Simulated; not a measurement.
## Geometry relaxation, with input and output: Ti15FeHO32 (part 1 of 3)

- system: Ti15FeHO32 (defect cell, 49 atoms in the cell)
- method: DFT PBE, scalar-relativistic, plane waves, PAW, spin-polarised

The structure derives from an entry of the Crystallography Open Database.

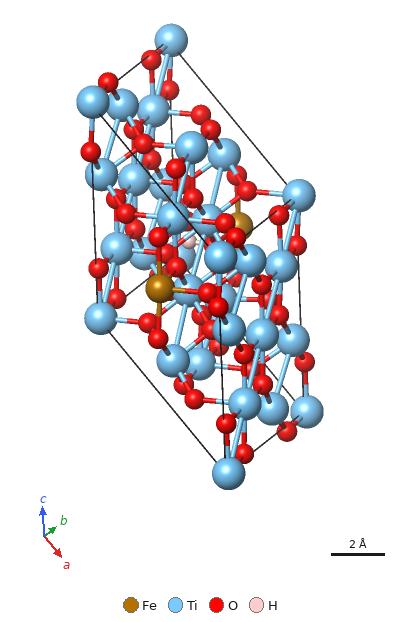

The input geometry (ball-and-stick view of the cell of the calculation, seen slightly off an axis).

The input
```yaml
crystal:
  lattice:
    - [4.643274996, 4.643274996, -5.9277640715]
    - [-4.643274996, 4.643274996, 5.9277640715]
    - [4.643274996, -4.643274996, 5.9277640715]
  atoms:
    - { symbol: Fe, position: [0.5086753442, 0.0164043974, 0.4991638394], spin: 1.0 }
    - { symbol: Ti, position: [0.4907018179, 0.2425406234, 0.7463839165] }
    - { symbol: Ti, position: [0.4953499644, 0.4905208259, 0.0057562459] }
    - { symbol: Ti, position: [0.5122541222, 0.7605299756, 0.2390805731] }
    - { symbol: Ti, position: [0.0093313924, 0.5049076301, 0.5048196863] }
    - { symbol: Ti, position: [0.0164972168, 0.7610138511, 0.7546994505] }
    - { symbol: Ti, position: [0.016474954, 0.013141514, 0.0085828788] }
    - { symbol: Ti, position: [0.0095082381, 0.257020814, 0.2561348267] }
    - { symbol: Ti, position: [0.5025353236, 0.3788257879, 0.3806067287] }
    - { symbol: Ti, position: [0.5217853902, 0.6254162354, 0.6489259342] }
    - { symbol: Ti, position: [0.5024002, 0.8826855356, 0.8663521159] }
    - { symbol: Ti, position: [0.5175968899, 0.1310391633, 0.1377678497] }
    - { symbol: Ti, position: [0.0128788227, 0.8786313172, 0.3756481888] }
    - { symbol: Ti, position: [-0.0086122301, 0.1234360323, 0.6239867456] }
    - { symbol: Ti, position: [0.0087153364, 0.3851487975, 0.8818495449] }
    - { symbol: Ti, position: [-0.0116234011, 0.6260176468, 0.1123129047] }
    - { symbol: O, position: [0.3093375636, 0.1559027738, 0.1560725109] }
    - { symbol: O, position: [0.3085953142, 0.4034153955, 0.4064172435] }
    - { symbol: O, position: [0.3095482679, 0.6546572094, 0.6575675231] }
    - { symbol: O, position: [0.3084184063, 0.9047409414, 0.9041827608] }
    - { symbol: O, position: [0.8059904672, 0.6533001223, 0.1543102442] }
    - { symbol: O, position: [0.8029453394, 0.9035192376, 0.4062073745] }
    - { symbol: O, position: [0.8085598985, 0.1531618735, 0.6545093777] }
    - { symbol: O, position: [0.8069509861, 0.4032365263, 0.9039931325] }
    - { symbol: O, position: [0.5012703476, 0.5305220088, 0.2230682961] }
    - { symbol: O, position: [0.4719197527, 0.7586497052, 0.461443617] }
    - { symbol: O, position: [0.5014810242, 0.0307864926, 0.7266727616] }
    - { symbol: O, position: [0.5013031172, 0.277944267, 0.973628972] }
    - { symbol: O, position: [0.0015201429, 0.02957622, 0.2233246594] }
    - { symbol: O, position: [0.0020273658, 0.2797723325, 0.4739178499] }
    - { symbol: O, position: [0.0018838379, 0.5301574652, 0.7234552096] }
    - { symbol: O, position: [0.0004234738, 0.7798375533, 0.9722379298] }
    - { symbol: O, position: [0.6995565242, 0.3515453182, 0.3491033044] }
    - { symbol: O, position: [0.6992389884, 0.604332311, 0.5988504603] }
    - { symbol: O, position: [0.699089773, 0.8521811321, 0.8478560318] }
    - { symbol: O, position: [0.7001745196, 0.1024237983, 0.0995231586] }
    - { symbol: O, position: [0.1938809612, 0.850322849, 0.3452925005] }
    - { symbol: O, position: [0.197472143, 0.0996068248, 0.597893064] }
    - { symbol: O, position: [0.1983362322, 0.3503794938, 0.8493055165] }
    - { symbol: O, position: [0.1962858185, 0.6012863027, 0.0963465894] }
    - { symbol: O, position: [0.5055028244, 0.2352229646, 0.5328864139] }
    - { symbol: O, position: [0.50475091, 0.4741051921, 0.7824545245] }
    - { symbol: O, position: [0.5044464816, 0.7240772077, 0.0276657839] }
    - { symbol: O, position: [0.5041986634, 0.9748846221, 0.2745847077] }
    - { symbol: O, position: [0.0050511883, 0.7264230927, 0.5299809423] }
    - { symbol: O, position: [0.0063852756, 0.9773432348, 0.7810368155] }
    - { symbol: O, position: [0.0057329787, 0.2266468835, 0.0305258362] }
    - { symbol: O, position: [0.0139960266, 0.4812631291, 0.2845893646] }
    - { symbol: H, position: [0.3224085995, -0.3206566782, 0.393863367] }
  host:
    lattice:
      - [4.643274996, 0.0, 0.0]
      - [0.0, 4.643274996, 0.0]
      - [0.0, 0.0, 2.9638820358]
    atoms:
      - { symbol: Ti, position: [0.0, 0.0, 0.0] }
      - { symbol: Ti, position: [0.5, 0.5, 0.5] }
      - { symbol: O, position: [0.3051282526, 0.3051282526, 0.0] }
      - { symbol: O, position: [0.1948717474, 0.8051282526, 0.5] }
      - { symbol: O, position: [0.6948717474, 0.6948717474, 0.0] }
      - { symbol: O, position: [0.8051282526, 0.1948717474, 0.5] }
basis:
  ecutwfc: 420
  xc_grid: 2
kpoints:
  mp_grid: { grid: [2, 2, 2], shift: [0.5, 0.5, 0.5] }
hamiltonian:
  xc: pbe
scf:
  occupations: { method: gaussian, width: 0.01 }
output:
  forces: true
  stress: false
  eigenvalues: true
  populations: true
  charged_corrections: { defect_position: [0.5, 0.0, 0.5] }
  write_density: true
  write_potential: true
  elf: true
  volumetric_format: npy
magnetization:
  spin_polarized: true
relax:
  adjacent_minimum: "off"
  f_tol: 0.025
  max_steps: 60
```

Command:
```bash
dft run input.yaml --threads 8 --pin off --max-ram 22528MiB --backend cpu --events-out ev --progress --plain --runs-dir out
```

Output
```
Engine: dft, x86_64-unknown-linux-gnu
Pseudopotentials: kind: paw
Pseudopotential: Fe, paw, valence charge 16, recommended cutoff 420 eV (normal), Fe.paw
Pseudopotential: Ti, paw, valence charge 12, recommended cutoff 420 eV (normal), Ti.paw
Pseudopotential: O, paw, valence charge 6, recommended cutoff 420 eV (normal), O.paw
Pseudopotential: H, paw, valence charge 1, recommended cutoff 420 eV (normal), H.paw
Functional definition: PBE
  parameter kappa = 0.804
  parameter beta = 0.06672455060314922
  exchange = pbe_x(kappa = kappa, mu = beta*pi^2/3)
  correlation = pbe_c(beta = beta)
Crystal: 49 atoms, lattice volume = 511.210 Å³
Basis set: ecut = 420 eV, 10015 PW (Γ), exchange–correlation on 120×120×120 points (8 copies of the dense FFT grid, shifted against one another)
Bands: 244, of which v1, the nominal top of the filled ones, is band 195 counted from 1 (194 counted from 0)
Symmetry: 1 space group operations
Space group: P1 (ITA 1), of the structure as read, at distance tolerance 8.0e-5 Å
Magnetic group: BNS 1.1 (UNI 1), of the structure as read, at distance tolerance 8.0e-5 Å
k-points: 4 of 8 (time reversal used)
Non-local potential: Fe, projectors of the file, l = 0: 3, l = 1: 2, l = 2: 3, l = 3: 1
Non-local potential: Ti, projectors of the file, l = 0: 3, l = 1: 2, l = 2: 3, l = 3: 1
Non-local potential: O, projectors of the file, l = 0: 2, l = 1: 2, l = 2: 1
Non-local potential: H, projectors of the file, l = 0: 2, l = 1: 1
PAW form: soft (Blöchl's): semilocal exchange-correlation on the pseudo side does not see the compensation charge
PAW one-centre angular grid: Fe, 590 points (default); XC on 64 Gauss nodes
PAW one-centre angular grid: Ti, 590 points (default); XC on 64 Gauss nodes
PAW one-centre angular grid: O, 110 points (default); XC on 64 Gauss nodes
PAW one-centre angular grid: H, 110 points (default); XC on 64 Gauss nodes
Initial density: superposition of atomic densities (chi_scale 0.1, normalization cell, long waves kept (reshape's long-wave potential 0.05 eV rms))
Starting moments: Σ|m| = 1 μB on 1 of 49 sites
Initial wavefunctions: pseudopotential atomic-orbital guess
Functional: x = pbe(κ = 0.804, μ = 0.2195149727645171), c = pbe(β = 0.06672455060314922)
SCF iter   1: F=—  HF=-60210.954472 eV  |F-HF|=—  |Δ(HF+E_count)|=         —  Δρ=3.79e-2 (↑3.79e-2 ↓3.64e-2)  dr2=2.36e1  dr2_m=2.23e-1  M=1.000 μB ∫|m|=1.230 μB  β_m=0.30  ethr=3.10e-3  ⟨swp⟩=4.0  Hψ=6044  notcnv=0  defer=16
Mixer restart at iter 1: flushing history
preconditioner: auto → Resta (q_TF=auto, 2.607 Å⁻¹)  ε∞=8.9  [insulator: Δε(μ)=0.020 eV  Ē_g=9.462 eV  σ=0.010 eV  W_gap=0.84  n_scr=160 (ndim 8)  ℏωp=26.5 eV  f_vac=0.000  D(μ)=20.21/eV (n_scr^D=160)  ε∞_Penn≈8.9]
spin=Collinear: Resta preconditioning applied to the charge; magnetization (m = ρ↑ − ρ↓) channel mixes plain (no charge-response kernel on spin).
SCF iter   2: F=—  HF=-60209.869866 eV  |F-HF|=—  |Δ(HF+E_count)|=    1.08e0  Δρ=2.36e-2 (↑2.32e-2 ↓2.36e-2)  dr2=8.30e0  dr2_m=1.60e-1  M=1.000 μB ∫|m|=1.272 μB  β_m=0.44  ethr=3.10e-3  ⟨swp⟩=2.8  Hψ=3880  notcnv=0  defer=330
SCF iter   3: F=—  HF=-60209.594796 eV  |F-HF|=—  |Δ(HF+E_count)|=   2.75e-1  Δρ=1.22e-2 (↑1.22e-2 ↓1.22e-2)  dr2=2.73e0  dr2_m=3.04e-2  M=1.000 μB ∫|m|=1.298 μB  β_m=0.54  ethr=2.13e-3  ⟨swp⟩=2.0  Hψ=2184  notcnv=0  defer=331
SCF iter   4: F=—  HF=-60209.580812 eV  |F-HF|=—  |Δ(HF+E_count)|=   1.40e-2  Δρ=3.75e-3 (↑3.60e-3 ↓3.75e-3)  dr2=2.04e-1  dr2_m=7.32e-3  M=1.000 μB ∫|m|=1.341 μB  β_m=0.71  ethr=7.01e-4  ⟨swp⟩=2.1  Hψ=3344  notcnv=0  defer=329
SCF iter   5: F=—  HF=-60212.033186 eV  |F-HF|=—  |Δ(HF+E_count)|=         —  Δρ=5.54e-2 (↑5.42e-2 ↓5.54e-2)  dr2=6.56e-1  dr2_m=1.32e1  M=5.000 μB ∫|m|=5.004 μB  β_m=1.00  ethr=5.24e-5  ⟨swp⟩=2.0  Hψ=3100  notcnv=0  defer=332
Mixer restart at iter 5: flushing history
SCF iter   6: F=—  HF=-60210.222574 eV  |F-HF|=—  |Δ(HF+E_count)|=    1.81e0  Δρ=9.72e-3 (↑4.91e-3 ↓9.72e-3)  dr2=6.41e-1  dr2_m=1.93e-1  M=5.000 μB ∫|m|=5.041 μB  β_m=0.71  ethr=1.29e-5  ⟨swp⟩=4.5  Hψ=4924  notcnv=0  defer=332
SCF iter   7: F=—  HF=-60210.261582 eV  |F-HF|=—  |Δ(HF+E_count)|=   3.90e-2  Δρ=5.28e-3 (↑5.28e-3 ↓3.11e-3)  dr2=1.68e-1  dr2_m=3.84e-2  M=5.000 μB ∫|m|=5.043 μB  β_m=0.75  ethr=1.29e-5  ⟨swp⟩=4.6  Hψ=4345  notcnv=0  defer=338
SCF iter   8: F=—  HF=-60210.222430 eV  |F-HF|=—  |Δ(HF+E_count)|=         —  Δρ=2.84e-3 (↑2.39e-3 ↓2.84e-3)  dr2=1.51e-1  dr2_m=1.90e-3  M=5.000 μB ∫|m|=5.046 μB  β_m=0.75  ethr=1.29e-5  ⟨swp⟩=3.5  Hψ=3841  notcnv=0  defer=338
Mixer restart at iter 8: flushing history
SCF iter   9: F=—  HF=-60210.228414 eV  |F-HF|=—  |Δ(HF+E_count)|=   5.98e-3  Δρ=3.04e-3 (↑3.04e-3 ↓2.78e-3)  dr2=1.46e-1  dr2_m=7.79e-4  M=5.000 μB ∫|m|=5.045 μB  β_m=0.55  ethr=1.29e-5  ⟨swp⟩=3.0  Hψ=4024  notcnv=0  defer=338
SCF iter  10: F=—  HF=-60210.204859 eV  |F-HF|=—  |Δ(HF+E_count)|=   2.36e-2  Δρ=4.73e-4 (↑4.73e-4 ↓3.40e-4)  dr2=2.32e-3  dr2_m=1.16e-4  M=5.000 μB ∫|m|=5.046 μB  β_m=0.68  ethr=1.29e-5  ⟨swp⟩=2.6  Hψ=3735  notcnv=0  defer=338
SCF iter  11: F=—  HF=-60210.205713 eV  |F-HF|=—  |Δ(HF+E_count)|=   8.54e-4  Δρ=2.30e-4 (↑2.06e-4 ↓2.30e-4)  dr2=8.30e-4  dr2_m=5.05e-5  M=5.000 μB ∫|m|=5.047 μB  β_m=0.71  ethr=5.96e-7  ⟨swp⟩=2.0  Hψ=3566  notcnv=0  defer=338
SCF iter  12: F=—  HF=-60210.205872 eV  |F-HF|=—  |Δ(HF+E_count)|=   1.59e-4  Δρ=1.99e-4 (↑1.14e-4 ↓1.99e-4)  dr2=3.99e-4  dr2_m=3.05e-5  M=5.000 μB ∫|m|=5.047 μB  β_m=0.74  ethr=2.13e-7  ⟨swp⟩=2.0  Hψ=3176  notcnv=0  defer=338
SCF iter  13: F=—  HF=-60210.205862 eV  |F-HF|=—  |Δ(HF+E_count)|=   1.00e-5  Δρ=7.51e-5 (↑7.51e-5 ↓6.44e-5)  dr2=8.40e-5  dr2_m=1.02e-6  M=5.000 μB ∫|m|=5.047 μB  β_m=0.65  ethr=1.03e-7  ⟨swp⟩=2.0  Hψ=3520  notcnv=0  defer=338
SCF iter  14: F=—  HF=-60210.205865 eV  |F-HF|=—  |Δ(HF+E_count)|=   2.71e-6  Δρ=3.10e-5 (↑2.27e-5 ↓3.10e-5)  dr2=1.39e-5  dr2_m=2.60e-7  M=5.000 μB ∫|m|=5.047 μB  β_m=0.72  ethr=2.16e-8  ⟨swp⟩=2.0  Hψ=2966  notcnv=0  defer=338
SCF iter  15: F=-60210.205866 eV  HF=-60210.205867 eV  |F-HF|=1.32e-6  |Δ(HF+E_count)|=   2.77e-6  Δρ=1.41e-5 (↑1.21e-5 ↓1.41e-5)  dr2=4.46e-6  dr2_m=8.79e-8  M=5.000 μB ∫|m|=5.047 μB  ethr=3.56e-9  ⟨swp⟩=14.1  Hψ=16103  notcnv=0
SCF 1 converged in 15 iterations: F = -60210.205866 eV  dr2 = 4.46e-6
  greatest PAW one-centre occupation: 1.003 electrons in one spin orbital (limit 2), on the Fe atom at site 0 (counted from 0), in its partial waves of l = 1
relax step   1: F+E_penalty+E_count = -60210.20586607 eV  Δ(F+E_penalty+E_count) = +0.000e0 eV  max|allowed force component| = 2.439e-2 eV/Å  Δτ_max = 0.0000 Å  (15 SCF iters, dr2 threshold 1.56e-5 eV, accepted)
Initial density: handed on by an earlier stage of this run
Starting moments: Σ|m| = 1 μB on 1 of 49 sites; this step starts from the density that it was given
Initial wavefunctions: those handed on with the density
iter 1 solved again at ethr=1.04e-9 eV; its pass at ethr=3.10e-3 eV (dr2=4.04e-6 eV) is discarded
SCF iter   1: F=—  HF=-60210.205867 eV  |F-HF|=—  |Δ(HF+E_count)|=         —  Δρ=1.24e-5 (↑1.22e-5 ↓1.24e-5)  dr2=4.04e-6  dr2_m=3.17e-8  M=5.000 μB ∫|m|=5.047 μB  β_m=0.65  ethr=1.04e-9  ⟨swp⟩=1.0  Hψ=4560  notcnv=0
preconditioner: auto → Resta (q_TF=auto, 2.607 Å⁻¹)  ε∞=8.9  [insulator: Δε(μ)=1.008 eV  Ē_g=9.411 eV  σ=0.010 eV  W_gap=1.00  n_scr=160 (ndim 8)  ℏωp=26.5 eV  f_vac=0.025  D(μ)=0.00/eV (n_scr^D=0)  ε∞_Penn≈8.9]
spin=Collinear: Resta preconditioning applied to the charge; magnetization (m = ρ↑ − ρ↓) channel mixes plain (no charge-response kernel on spin).
SCF iter   2: F=—  HF=-60210.205868 eV  |F-HF|=—  |Δ(HF+E_count)|=   5.53e-7  Δρ=1.02e-5 (↑9.71e-6 ↓1.02e-5)  dr2=2.54e-6  dr2_m=6.95e-9  M=5.000 μB ∫|m|=5.047 μB  β_m=0.45  ethr=1.04e-9  ⟨swp⟩=2.0  Hψ=3444  notcnv=0
SCF iter   3: F=—  HF=-60210.205868 eV  |F-HF|=—  |Δ(HF+E_count)|=   6.17e-8  Δρ=5.19e-6 (↑4.54e-6 ↓5.19e-6)  dr2=9.17e-7  dr2_m=8.18e-9  M=5.000 μB ∫|m|=5.047 μB  β_m=0.68  ethr=6.53e-10  ⟨swp⟩=2.0  Hψ=2631  notcnv=0
SCF iter   4: F=—  HF=-60210.205868 eV  |F-HF|=—  |Δ(HF+E_count)|=   3.86e-7  Δρ=3.49e-6 (↑3.49e-6 ↓2.76e-6)  dr2=1.95e-7  dr2_m=2.78e-9  M=5.000 μB ∫|m|=5.047 μB  β_m=0.56  ethr=2.36e-10  ⟨swp⟩=2.0  Hψ=3508  notcnv=0
SCF iter   5: F=—  HF=-60210.205868 eV  |F-HF|=—  |Δ(HF+E_count)|=   4.21e-9  Δρ=1.14e-6 (↑1.09e-6 ↓1.14e-6)  dr2=1.75e-8  dr2_m=1.70e-10  M=5.000 μB ∫|m|=5.047 μB  β_m=0.78  ethr=5.01e-11  ⟨swp⟩=2.0  Hψ=3490  notcnv=0
SCF iter   6: F=-60210.205868 eV  HF=-60210.205868 eV  |F-HF|=5.31e-8  |Δ(HF+E_count)|=   2.84e-8  Δρ=2.80e-6 (↑6.22e-7 ↓2.80e-6)  dr2=6.31e-8  dr2_m=8.15e-9  M=5.000 μB ∫|m|=5.047 μB  ethr=4.49e-12  ⟨swp⟩=6.5  Hψ=11104  notcnv=0
SCF 2 converged in 6 iterations: F = -60210.205868 eV  dr2 = 6.31e-8
relax step   2: F+E_penalty+E_count = -60210.20586821 eV  Δ(F+E_penalty+E_count) = -2.140e-6 eV  max|allowed force component| = 2.441e-2 eV/Å  Δτ_max = 0.0000 Å  (6 SCF iters, accepted)
```

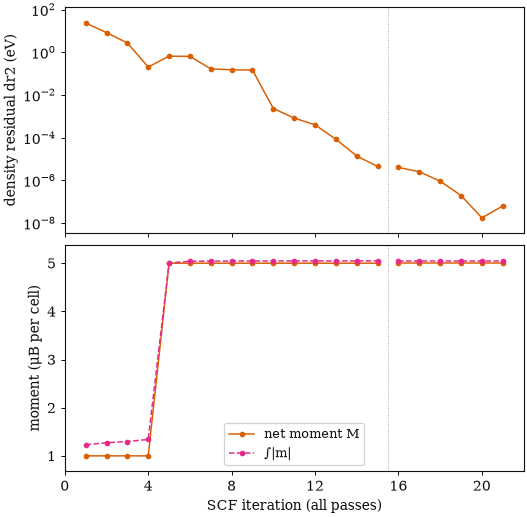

Convergence of the self-consistent field: density residual dr2 and magnetic moment against the SCF iteration. The dotted lines part the SCF passes of the relaxation: geometry steps, rejected trials and re-solves on a re-selected basis. The passes take 15 and 6 iterations. The net moment goes from 1.0 to 5.0 μB per cell.

```
SCF converged after 6 iterations
Magnetization: 5.0000 μB (197.0000 up, 192.0000 down)
Absolute magnetization: 5.0477 μB (∫|ρ↑−ρ↓|, with the PAW one-centre terms)
Spin contamination: 0.0096 ħ² per cell (⟨S²⟩ above its minimum at these occupations)
Per-site moments (μB) at R_I (Å): [(3.676075077401132, 0.8015065871974768), (0.009032379854575456, 0.788868087252027), (0.004186131546498592, 0.7802528864158261), (0.009506231424045749, 0.7547270494282919), (0.0009404413576360633, 0.804430051786495), (0.002188236670666939, 0.7908913755462353), (0.0007412173990941234, 0.7934105110051287), (0.002431569876537123, 0.804533765139834), (0.017648373275834274, 0.7955756045646009), (0.004216692139030242, 0.772930116739582), (0.016609159081772157, 0.7798534383328495), (0.016774301164363077, 0.7854173425626277), (0.019329848402717665, 0.7640960075876376), (0.022681379957324204, 0.7736490630450892), (0.009886442866963203, 0.7819214134544433), (0.006472775287393475, 0.7847015823031627), (-0.00017645832389629704, 0.7934105110051287), (0.008749231034362823, 0.7955756045646009), (0.002039289803247825, 0.7946394548258753), (0.005780446367806993, 0.7908913755462353), (0.004410045870688806, 0.790153067554093), (0.0034267510655011163, 0.7915359426875118), (0.0949846062529833, 0.7736490630450892), (0.004393173978238543, 0.7847015823031627), (0.004497492632737188, 0.7802528864158261), (0.034117147881303794, 0.4062774956884537), (0.09138193604592944, 0.7798534383328495), (0.0033583851018943725, 0.7841088415508028), (0.0009297691479393903, 0.8077075444374331), (0.0016929835053968222, 0.804430051786495), (0.0016037938363888953, 0.8077656400289239), (0.0010089566183491016, 0.7967568818050903), (-0.000289637530650294, 0.7854173425626277), (0.005687751701200109, 0.7789514502649106), (0.00013546183138445875, 0.7779677573634497), (0.006836458995208383, 0.7856654454252275), (0.06072450967087598, 0.7640960075876376), (0.004556801308905621, 0.7944305771448809), (0.0051944141919313454, 0.8057383000284856), (0.0062508558265347465, 0.7819214134544433), (0.13982394608840368, 0.8015065871974768), (0.0029415602433824593, 0.772930116739582), (0.0020611541366656896, 0.7547270494282919), (0.11022583879814751, 0.7945382692663969), (0.0007814422428031327, 0.7959373016139318), (0.0017164774898696762, 0.8047609995434438), (0.0014109779113163517, 0.795284594403599), (0.0018622988188078879, 0.8060737531155436), (0.0004838098052291671, 0.4062774956884537)]
Free energy (F): -60210.205868 eV
Harris-Foulkes:  -60210.205868 eV  (|F-HF|=5.31e-8)
Internal energy: -60210.205868 eV  (E = F + TS)
E sigma→0 (E₀):  -60210.205868 eV
Fermi energy:    9.626577 eV
--- Per-component energies (eV) ---
  E_band       = -3410.823074
  E_kinetic    = 10040.132576
  E_local      = -27057.700081  (includes V_loc(G=0)·N_el)
  E_nonlocal   = 1798.123675
  E_hartree    = 10383.592926
  E_xc         = -3963.204096
  E_vxc        = -5022.868753  (∫ρ·V_xc dr)
  E_paw        = -22097.047980  (= ΣΔE_a)
  E_vpaw       = -3935.762594  (= ΣTr[D̂ρ^β])
  E_aug_tail   = 0.080528  (compensation charges beyond the density's cutoff)
  E_ewald      = -29314.183416
  E_smearing   = -0.000000  (= −TS)
  E_closure    = 0.000000  (closes the sum)
  Σ components = -60210.205868   (vs F -60210.205868, Δ=0.00e0)
```

Run time: the PBE relaxation behind this (49 atoms in its input) took 64 s of wall time on 8 threads of Intel Xeon Platinum 8488C (Sapphire Rapids), with a peak memory of 4.7 GiB. The machine was shared, so the time is rough. The program was a development build.
